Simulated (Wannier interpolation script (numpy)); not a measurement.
# Spin Hall conductivity of W by two programs

Tungsten (W) in the cubic space group Im3̄m; a = 3.165 Å. The same cell went through two programs with PBE and spin–orbit coupling: the unnamed code with soft PAW potentials and a cutoff of 420 eV, Quantum ESPRESSO with norm-conserving potentials and 857 eV. Both sets of Wannier functions (6 × 6 × 6 k-points) were summed by one script, so the plot compares the states and their Wannier functions, not the sum. In σ^z_xy the upper letter is the direction of the spin, the lower ones those of current and field. The unit, (ħ/e) S/cm, gives half the numbers of ħ/2e.

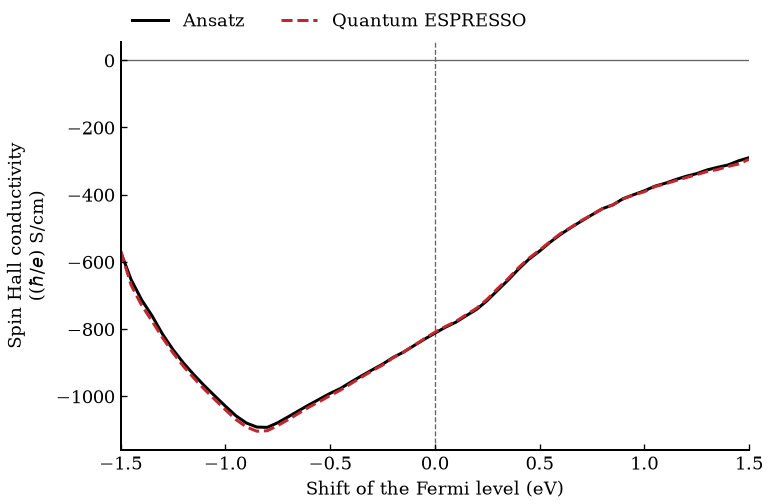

At the Fermi level the spin Hall conductivity σ^z_xy is −812 with the unnamed code and −810 (ħ/e) S/cm with Quantum ESPRESSO. Over the range shown the curves lie at most 16 (ħ/e) S/cm apart, at −1.45 eV, or 1 % of the largest value. Only the intrinsic part is computed, which comes from the bands of the perfect crystal; scattering at impurities adds to it in experiment.

Wall times in the study that this comes from, which may hold more runs than are used here (PBE, spin-orbit, W, 1 atom), on shared hosts:

| program | run | k-mesh | cutoff | hardware | wall time |
| --- | --- | --- | --- | --- | --- |
| Wannier interpolation script | sums over meshes up to 138×138×138 | 6×6×6 | 420 eV | 4 threads of Arm Neoverse V2 | 31 s |
| Quantum ESPRESSO's pw.x | SCF | 9×9×9 | 857.2 eV | 4 MPI ranks of Arm Neoverse V2 | 8.3 s |
| Quantum ESPRESSO's pw.x | states at fixed density | 6×6×6 | 857.2 eV | 4 MPI ranks of Arm Neoverse V2 | 75 s |
| Wannier interpolation script | sums over meshes up to 138×138×138 | 6×6×6 | 857.2 eV | 4 threads of Arm Neoverse V2 | 25 s |

Each time is that of one step. Some steps read the files of earlier runs, which need not all be listed here.
